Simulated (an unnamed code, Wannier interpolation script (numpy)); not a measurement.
# CuPd: Hall response at cheaper and tighter settings

Cheaper and tighter settings are run for CuPd. Which results move, and what do they cost?

Main program and level: unnamed code; PBE, plane waves, spinors with spin–orbit coupling; Wannier interpolation.

## Step 1: The starting structure

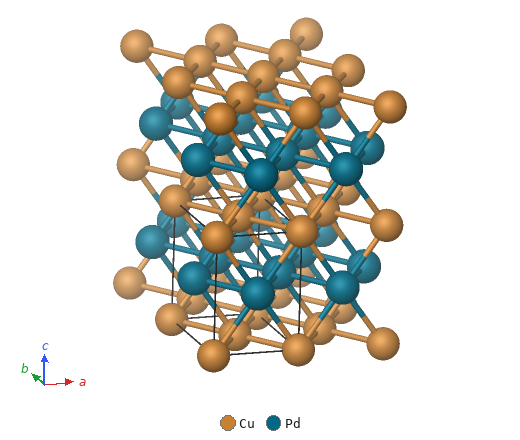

The starting structure, seen slightly off an axis (copper orange, palladium blue). 2×2×2 cells are drawn. This picture shows the conventional cell, with its axes. Some periodic images of atoms are drawn too.

The cell is taken from the Materials Project. The cell comes from a database of computed structures and need not be a phase that has been made.

## Step 2: The state with spin–orbit coupling, the unnamed code

A spin Hall current needs spin–orbit coupling here, so the states are spinors from the start. The run fixes the density and the energy scale for the windows of the Wannier step. A path through the zone is solved too, as a test for the model.

The input, input.yaml:

```yaml
crystal:
  lattice:
    - [1.517327, -2.19697, 0.0]
    - [1.517327, 2.19697, 0.0]
    - [0.0, 0.0, 4.187999]
  atoms:
    - { symbol: Cu, position: [0.0, 0.0, 0.0] }
    - { symbol: Pd, position: [0.5, 0.5, 0.5] }
kpoints:
  mp_grid: { grid: [7, 7, 4] }
  band_path:
    path:
      - [0.0, 0.0, 0.0]
      - [-0.5, 0.5, 0.0]
      - [-0.3692477319, 0.6307522681, 0.0]
      - [0.3692477319, 0.3692477319, 0.0]
      - [0.0, 0.0, 0.0]
      - [0.0, 0.0, 0.5]
    npoints: 15
scf:
  occupations: { method: fermi_dirac, width: 0.05 }
  n_extra_bands: 17
  max_iter: 120
hamiltonian:
  xc: pbe
magnetization:
  noncollinear: true
  spin_orbit: true
output:
  write_bands: true
  eigenvalues: true
checkpoint:
  write: ck
```

Launch:

```sh
$ dft run input.yaml --threads 2 --pin off --max-ram 5120MiB --backend cpu --events-out ev --progress --plain --runs-dir out
```

Numbers of over 12 decimals in the logs are rounded to 6 here.

The program printed:

```text
scf.n_extra_bands = 17 over 37 filled bands (N_el = 37.0): the run solves 54 bands
Engine: dft, aarch64-unknown-linux-gnu
Pseudopotentials: kind: paw_fr
Pseudopotential: Cu, paw_fr, valence charge 19, recommended cutoff 420 eV (normal), Cu.paw#standard-fr
Pseudopotential: Pd, paw_fr, valence charge 18, recommended cutoff 420 eV (normal), Pd.paw#standard-fr
Functional definition: PBE
[...]
k-point 0: bands = [... 33 lower, 16.1434, 16.4165, 16.4165, 17.1666, 17.1666, 18.2192, 18.2192, 23.8905, ... 13 higher]
  k-point 1: bands = [... 33 lower, 15.9697, 16.1851, 16.1851, 16.4278, 16.4278, 16.7269, 16.7269, 26.9165, ... 13 higher]
  k-point 2: bands = [... 33 lower, 15.7199, 15.7308, 15.7308, 15.9329, 15.9329, 16.4133, 16.4133, 31.0609, ... 13 higher]
  k-point 47: bands = [... 33 lower, 16.0750, 17.3403, 17.3403, 19.8680, 19.8680, 20.5661, 20.5661, 23.9512, ... 13 higher]
[key lines of the parts left out:]
SCF converged after 10 iterations
Magnetization: |M| = 0.0000 μB,  M = (+0.0000, +0.0000, +0.0000) μB
Free energy (F): -13600.513571 eV
Fermi energy:    17.244839 eV
```

Wall time 15 s (2 threads of Arm Neoverse V2, shared host); peak memory 0.45 GiB; 29 s of CPU time.

This step gave:

```
Fermi energy : 17.24 eV
```

The run, held to time reversal, converged; its Fermi energy lies at 17.24 eV on this program's zero.

## Step 3: Wannier functions

Hall sums need up to millions of k-points, far too many to solve directly. Wannier functions carry the Hamiltonian from a coarse mesh to any point. States in the frozen window are kept exactly on the mesh, and the wide outer window gives the s and p orbitals states to project on.

Trial orbitals: Cu 4s, Cu 4p, Cu 3d, Pd 5s, Pd 5p and Pd 4d (36 spinor functions). The windows are counted from the Fermi energy of the run before: outer to 42.9 eV above it, frozen to 2.0 eV.

input.yaml, the sections that differ from step 2:

```yaml
kpoints:
  mp_grid: { grid: [7, 7, 4] }
checkpoint:
  read: ck
output:
  wannier:
    kmesh: [5, 5, 3]
    projections:
      - { species: Cu, l: s, shell: 4 }
      - { species: Cu, l: p, shell: 4 }
      - { species: Cu, l: d, shell: 3 }
      - { species: Pd, l: s, shell: 5 }
      - { species: Pd, l: p, shell: 5 }
      - { species: Pd, l: d, shell: 4 }
    seedname: w
    disentanglement: { window: [9.32, 60.15], frozen_window: [9.32, 19.24] }
# crystal, scf, hamiltonian, magnetization: as in step 2
```

The program printed:

```text
Cu: the file doesn't list 4p, so it is added from the neutral free atom; the dataset's partial waves leave at most 7.2e-4 of an orbital's norm unspanned inside its sphere
Pd: the file doesn't list 5s, so it is added from the neutral free atom; the dataset's partial waves leave at most 7.1e-5 of an orbital's norm unspanned inside its sphere
[...]
k-point 0: bands = [... 33 lower, 16.1434, 16.4164, 16.4164, 17.1666, 17.1666, 18.2192, 18.2192, 23.8905, ... 13 higher]
  k-point 1: bands = [... 33 lower, 15.9696, 16.1851, 16.1851, 16.4278, 16.4278, 16.7269, 16.7269, 26.9165, ... 13 higher]
  k-point 2: bands = [... 33 lower, 15.7198, 15.7308, 15.7308, 15.9328, 15.9328, 16.4132, 16.4132, 31.0609, ... 13 higher]
  k-point 47: bands = [... 33 lower, 16.0750, 17.3402, 17.3402, 19.8680, 19.8680, 20.5661, 20.5661, 23.9512, ... 13 higher]
[key lines of the parts left out:]
SCF converged after 3 iterations
Magnetization: |M| = 0.0000 μB,  M = (+0.0000, +0.0000, +0.0000) μB
Free energy (F): -13600.513571 eV
Fermi energy:    17.244813 eV
```

Elapsed: 35 s, on 2 threads; peak memory 0.66 GiB; 67 s of CPU time.

The run wrote the overlaps, projections and energies for the next step.

## Step 4: Interpolation on dense meshes

The spin Berry curvature peaks sharply where spin–orbit coupling splits states near the Fermi energy, so the sum is repeated on finer meshes, and a temperature smooths the occupation step.

A script picks the subspace from the projections, lowers the spread by a short descent, and takes spin and orbital operators from the orthonormalised projections. Pairs of states closer than 0.02 eV are damped in the spin and orbital sums (the key broadening serves the optics alone). Meshes are rounded to multiples of the Wannier mesh, and the results are averaged over the point group, which imposes its zeros and equalities. The tops of the windows are set anew from the energies on the Wannier mesh. The key l_leaves_out drops the listed p shells from the orbital operator. 

The input, berry.in:

```
seed = w
model = projections
fermi_energy = 17.24484
temperature = 300
threads = 2
electrons = 21
meshes = 15 15 9  35 35 21  50 50 30
reduce_mesh = true
outer_window = 9.32 59.22
frozen_window = 9.32 19.24
subspace_iterations = 15
spread_steps = 150
start = atomic
l_leaves_out = 2 5  # p shells of the metals
broadening = 0.05
bands_file = bands.tsv
path = 0 0 0  -0.5 0.5 0  -0.36924773 0.63075227 0  0.36924773 0.36924773 0  0 0 0  0 0 0.5
check_window = 1.5
```

Launch:

```sh
$ python berry.py berry.in
```

The program printed:

```text
Wannier interpolation of Berry-phase quantities

 bands 86, functions 36, k-points 75 (5 5 3), neighbours 8
 states in the outer window: 62 to 68; frozen: 20 to 24
 subspace: Omega_I = 21.7661 A^2 after 15 iterations; least singular value of the projections 4.61e-02; spread descent 150 steps; share on the trial orbitals 0.9890
 total spread 27.0999 A^2
   n      centre (A)                     spread (A^2)
   1    0.0041    0.5686    0.0533     0.7846
   2   -0.0056   -0.5642   -0.0607     0.7813
   3   -0.0014    0.0063   -0.5370     0.8430
   4   -0.0017   -0.0315    0.5333     0.8441
   5   -0.5750    0.0012    0.0040     0.7795
   6    0.5752   -0.0026   -0.0010     0.7789
[...]
sums are averaged over 16 operations of the point group (8 with time reversal)
 Fermi level of the model for 21 electrons at 300 K: 17.1595 eV (-85 meV from the typed one)

 bands on the path within 1.5 eV of the Fermi level: miss against the run's own, r.m.s. 14.4 meV, largest 99 meV (1408 levels)
 model ready after 22 s

 anomalous Hall conductivity at the Fermi level (S/cm)
   mesh            T = 0: yz          zx          xy    |  T: yz          zx          xy       seconds   points summed
   15   15    9          0.0         0.0         0.0  |         0.0         0.0         0.0       2.8      2025
   35   35   21          0.0         0.0         0.0  |         0.0         0.0         0.0       6.4      4800
   50   50   30          0.0         0.0         0.0  |         0.0         0.0         0.0      18.6     13950
 mesh 15 15 9: spin Hall z:xy x:yz y:zx     386.5     396.3     326.9; orbital    -298.7    -524.0      34.4; Nernst   0.000   0.000   0.000
 mesh 35 35 21: spin Hall z:xy x:yz y:zx     442.2     441.7     381.0; orbital    -446.1    -585.1      30.5; Nernst   0.000   0.000   0.000
 mesh 50 50 30: spin Hall z:xy x:yz y:zx     452.1     627.6     422.3; orbital    -462.4    -839.3      15.5; Nernst   0.000   0.000   0.000
 largest part removed by the averaging on the shifted mesh 15 15 9 (noise of model and mesh): ahc 2, shc 20, ohc 209

 at the Fermi level, T = 300 K: states below 20.998, density of states 0.898 /eV a cell
[...]
plasma energies xx yy zz (eV):    6.661    6.885    5.756
[...]
spin Hall conductivity ((hbar/e) S/cm); rows current, columns field
   x         0.0        0.0        0.0
             0.0        0.0      627.6
             0.0     -618.9        0.0
   y         0.0        0.0     -458.6
             0.0        0.0        0.0
           422.3        0.0        0.0
   z         0.0      452.1        0.0
          -456.3        0.0        0.0
             0.0        0.0        0.0
 orbital (atom-centred) Hall conductivity ((hbar/e) S/cm); rows current, columns field
   x         0.0        0.0        0.0
             0.0        0.0     -839.3
             0.0      206.0        0.0
   y         0.0        0.0      381.9
             0.0        0.0        0.0
            15.5        0.0        0.0
   z         0.0     -462.4        0.0
           178.1        0.0        0.0
             0.0        0.0        0.0
[...]
done after 50 s
```

Elapsed: 50 s, on 2 threads; peak memory 0.4 GiB.

Counting electrons on the dense mesh moves the Fermi energy by -85 meV from the typed one; the mesh and smearing of the self-consistent run and the miss of the model all enter. All sums of the script use the moved value.

The model follows the run's bands within 1.5 eV of the Fermi energy to 14 meV r.m.s. and 99 meV at worst, inside the 50 and 400 meV that were set as limits.

On the meshes from coarse to fine the spin Hall component z:xy at 300 K reads 386, 442 and 452 (hbar/e) S/cm. The last step changes it by about 2 %.

T = 300 K, mesh [50, 50, 30]. Table of spin Hall conductivity by shift of the Fermi energy, zero at the neutral filling; values in (hbar/e) S/cm:

```
shift of the Fermi energy (eV)  z:xy  x:yz  y:zx
                          -1.4   332   638   396
                          -1.2   254   924   902
                          -1.0   663  1353  1214
                          -0.8  1193  1579   772
                          -0.6  1361  1185   752
                          -0.4  1018   873   606
                          -0.2   673   798   484
                           0.0   452   628   422
                           0.2   332   422   410
                           0.4   274   297   437
                           0.6   202   228   388
                           0.8   150   178   318
                           1.0   122   139   184
                           1.2   116  61.3  39.2
                           1.4   118  80.1  58.8
```

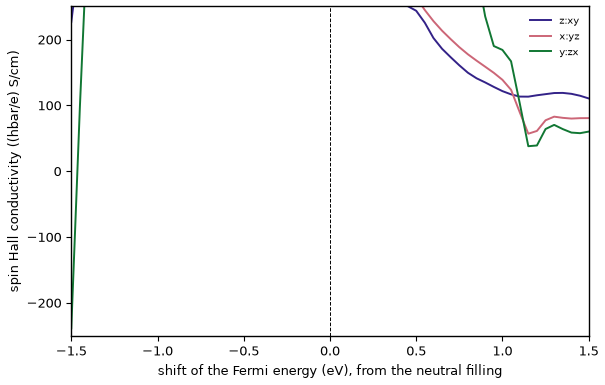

Spin Hall conductivity, plotted against shift of the Fermi energy.

## Step 5: SCF on spinors, the unnamed code

The chain is run anew with the self-consistent mesh, the Wannier mesh and the top of the frozen window raised together, so their effects aren't told apart.

input.yaml, the sections that differ from step 3:

```yaml
kpoints:
  mp_grid: { grid: [8, 8, 5] }
  band_path:
    path:
      - [0.0, 0.0, 0.0]
      - [-0.5, 0.5, 0.0]
      - [-0.3692477319, 0.6307522681, 0.0]
      - [0.3692477319, 0.3692477319, 0.0]
      - [0.0, 0.0, 0.0]
      - [0.0, 0.0, 0.5]
    npoints: 15
output:
  write_bands: true
  eigenvalues: true
checkpoint:
  write: ck
# crystal, scf, hamiltonian, magnetization: as in step 3
```

Launch:

```sh
$ dft run input.yaml --threads 2 --pin off --max-ram 5120MiB --backend cpu --events-out ev --progress --plain --runs-dir out
```

The program printed:

```text
[...]
Crystal: 2 atoms, lattice volume = 27.922 Å³
Basis set: ecut = 420 eV, 543 PW (Γ)
Bands: 54, of which v1, the nominal top of the filled ones, is band 37 counted from 1 (36 counted from 0)
Symmetry: 8 space group operations + 8 with time reversal
[...]
k-points: 63 of 320
Projection manifold: j_resolved (fully-relativistic pseudo-atomic orbitals)
[...]
k-point 0: bands = [... 33 lower, 16.1458, 16.4396, 16.4396, 17.1468, 17.1468, 18.2101, 18.2101, 23.8880, ... 13 higher]
  k-point 1: bands = [... 33 lower, 16.0334, 16.3943, 16.3943, 16.7394, 16.7394, 16.8705, 16.8705, 26.0115, ... 13 higher]
  k-point 2: bands = [... 33 lower, 15.7011, 15.8319, 15.8319, 16.1192, 16.1192, 16.4498, 16.4498, 29.8097, ... 13 higher]
  k-point 62: bands = [... 33 lower, 16.1350, 17.6569, 17.6569, 20.7456, 20.7456, 21.7769, 21.7769, 22.9820, ... 13 higher]
[key lines of the parts left out:]
SCF converged after 10 iterations
Magnetization: |M| = 0.0000 μB,  M = (+0.0000, +0.0000, +0.0000) μB
Free energy (F): -13600.507854 eV
Fermi energy:    17.128107 eV
```

It took 16 s on 2 threads; peak memory 0.49 GiB; 32 s of CPU time.

This step gave:

- Fermi energy: 17.13 eV

The run, held to time reversal, converged; its Fermi energy lies at 17.13 eV on this program's zero.

Against the run before, the free energy moves by 2.9 meV an atom.

## Step 6: The Wannier set

The Wannier step is made anew for this run.

Trial orbitals: Cu 4s, Cu 4p, Cu 3d, Pd 5s, Pd 5p and Pd 4d (36 spinor functions). The windows are counted from the Fermi energy of the run before: outer to 42.9 eV above it, frozen to 3.0 eV.

input.yaml, the sections that differ from step 5:

```yaml
kpoints:
  mp_grid: { grid: [8, 8, 5] }
checkpoint:
  read: ck
output:
  wannier:
    kmesh: [6, 6, 4]
    projections:
      - { species: Cu, l: s, shell: 4 }
      - { species: Cu, l: p, shell: 4 }
      - { species: Cu, l: d, shell: 3 }
      - { species: Pd, l: s, shell: 5 }
      - { species: Pd, l: p, shell: 5 }
      - { species: Pd, l: d, shell: 4 }
    seedname: w
    disentanglement: { window: [9.31, 60.04], frozen_window: [9.31, 20.13] }
# crystal, scf, hamiltonian, magnetization: as in step 5
```

The program printed:

```text
[...]
Crystal: 2 atoms, lattice volume = 27.922 Å³
Basis set: ecut = 420 eV, 543 PW (Γ)
Bands: 54, of which v1, the nominal top of the filled ones, is band 37 counted from 1 (36 counted from 0)
Symmetry: 8 space group operations + 8 with time reversal
[...]
k-points: 63 of 320
Projection manifold: j_resolved (fully-relativistic pseudo-atomic orbitals)
[...]
k-point 0: bands = [... 33 lower, 16.1458, 16.4396, 16.4396, 17.1468, 17.1468, 18.2101, 18.2101, 23.8880, ... 13 higher]
  k-point 1: bands = [... 33 lower, 16.0334, 16.3943, 16.3943, 16.7394, 16.7394, 16.8705, 16.8705, 26.0114, ... 13 higher]
  k-point 2: bands = [... 33 lower, 15.7011, 15.8319, 15.8319, 16.1192, 16.1192, 16.4498, 16.4498, 29.8097, ... 13 higher]
  k-point 62: bands = [... 33 lower, 16.1350, 17.6569, 17.6569, 20.7456, 20.7456, 21.7769, 21.7769, 22.9820, ... 13 higher]
[key lines of the parts left out:]
SCF converged after 3 iterations
Magnetization: |M| = 0.0000 μB,  M = (+0.0000, +0.0000, +0.0000) μB
Free energy (F): -13600.507854 eV
Fermi energy:    17.128103 eV
```

Wall time 65 s (2 threads); peak memory 1 GiB; 2.1 min of CPU time.

The run wrote the overlaps, projections and energies for the next step.

## Step 7: Interpolation on dense meshes

The script again builds its own model from the overlaps and sums it.

The input, berry.in:

```
seed = w
model = projections
fermi_energy = 17.12811
temperature = 300
threads = 2
electrons = 21
meshes = 18 18 12  30 30 20  48 48 32
reduce_mesh = true
outer_window = 9.31 58.86
frozen_window = 9.31 20.13
subspace_iterations = 15
spread_steps = 150
start = atomic
l_leaves_out = 2 5  # p shells of the metals
broadening = 0.2
bands_file = bands.tsv
path = 0 0 0  -0.5 0.5 0  -0.36924773 0.63075227 0  0.36924773 0.36924773 0  0 0 0  0 0 0.5
check_window = 1.5
```

Launch:

```sh
$ python berry.py berry.in
```

The program printed:

```text
Wannier interpolation of Berry-phase quantities

 bands 86, functions 36, k-points 144 (6 6 4), neighbours 8
 states in the outer window: 60 to 68; frozen: 20 to 24
 subspace: Omega_I = 22.5547 A^2 after 15 iterations; least singular value of the projections 4.57e-02; spread descent 45 steps; share on the trial orbitals 0.9907
 total spread 36.7623 A^2
   n      centre (A)                     spread (A^2)
   1    0.0000    0.0000    0.0000     1.3040
   2    0.0000    0.0000    0.0000     1.3040
   3    0.0000    0.0000    0.0000     1.5492
   4    0.0000    0.0000    0.0000     1.5492
   5    0.0000    0.0000    0.0000     1.5216
   6    0.0000    0.0000    0.0000     1.5216
[...]
sums are averaged over 16 operations of the point group (8 with time reversal)
 Fermi level of the model for 21 electrons at 300 K: 17.1844 eV (+56 meV from the typed one)

 bands on the path within 1.5 eV of the Fermi level: miss against the run's own, r.m.s. 4.7 meV, largest 30 meV (1360 levels)
 model ready after 19 s

 anomalous Hall conductivity at the Fermi level (S/cm)
   mesh            T = 0: yz          zx          xy    |  T: yz          zx          xy       seconds   points summed
   18   18   12          0.0         0.0         0.0  |         0.0         0.0         0.0       5.5      3888
   30   30   20          0.0         0.0         0.0  |         0.0         0.0         0.0       5.5      3888
   48   48   32          0.0         0.0         0.0  |         0.0         0.0         0.0      19.9     15120
 mesh 18 18 12: spin Hall z:xy x:yz y:zx     432.3     568.9     401.1; orbital    -384.0    -457.8     168.6; Nernst   0.000   0.000   0.000
 mesh 30 30 20: spin Hall z:xy x:yz y:zx     431.6     598.3     571.2; orbital    -320.4    -905.1     178.8; Nernst   0.000   0.000   0.000
 mesh 48 48 32: spin Hall z:xy x:yz y:zx     456.7     611.7     455.5; orbital    -386.4    -619.2     156.5; Nernst   0.000   0.000   0.000
 largest part removed by the averaging on the shifted mesh 18 18 12 (noise of model and mesh): ahc 0, shc 15, ohc 71

 at the Fermi level, T = 300 K: states below 21.002, density of states 0.864 /eV a cell
[...]
plasma energies xx yy zz (eV):    6.547    6.701    5.627
[...]
spin Hall conductivity ((hbar/e) S/cm); rows current, columns field
   x         0.0        0.0        0.0
             0.0        0.0      611.7
             0.0     -584.3        0.0
   y         0.0        0.0     -492.2
             0.0        0.0        0.0
           455.5        0.0        0.0
   z         0.0      456.7        0.0
          -466.2        0.0        0.0
             0.0        0.0        0.0
 orbital (atom-centred) Hall conductivity ((hbar/e) S/cm); rows current, columns field
   x         0.0        0.0        0.0
             0.0        0.0     -619.2
             0.0       62.7        0.0
   y         0.0        0.0      260.0
             0.0        0.0        0.0
           156.5        0.0        0.0
   z         0.0     -386.4        0.0
           108.0        0.0        0.0
             0.0        0.0        0.0
[...]
done after 50 s
```

Wall time 50 s (2 threads); peak memory 0.7 GiB.

Counting electrons on the dense mesh moves the Fermi energy by +56 meV from the typed one; the mesh and smearing of the self-consistent run and the miss of the model all enter. All sums of the script use the moved value.

The model follows the run's bands within 1.5 eV of the Fermi energy to 4.7 meV r.m.s. and 30 meV at worst, inside the 50 and 400 meV that were set as limits.

On the meshes from coarse to fine the spin Hall component z:xy at 300 K reads 432, 432 and 457 (hbar/e) S/cm. The last step changes it by about 5 %.

[end of part 1 of 2]

[Logs and program files are shortened in this print: banners, set-up blocks, solver, clock and traceback lines can be left out without a mark of their own.]

[Logs are printed without paths, hosts, clocks, repeated set-up lines and the standing remarks that a program may print on its own settings, such as how far it seeks lower states.]

[Hosts, paths, dates, database ids (printed as entryN), source tags and the programs' standing remarks are cut or masked in the printed files.]

[Where a cell is said to come from a database of computed structures, the database is the Materials Project.]

[Lattice constants of own cells that a recipe calls measured were typed without a cited source.]
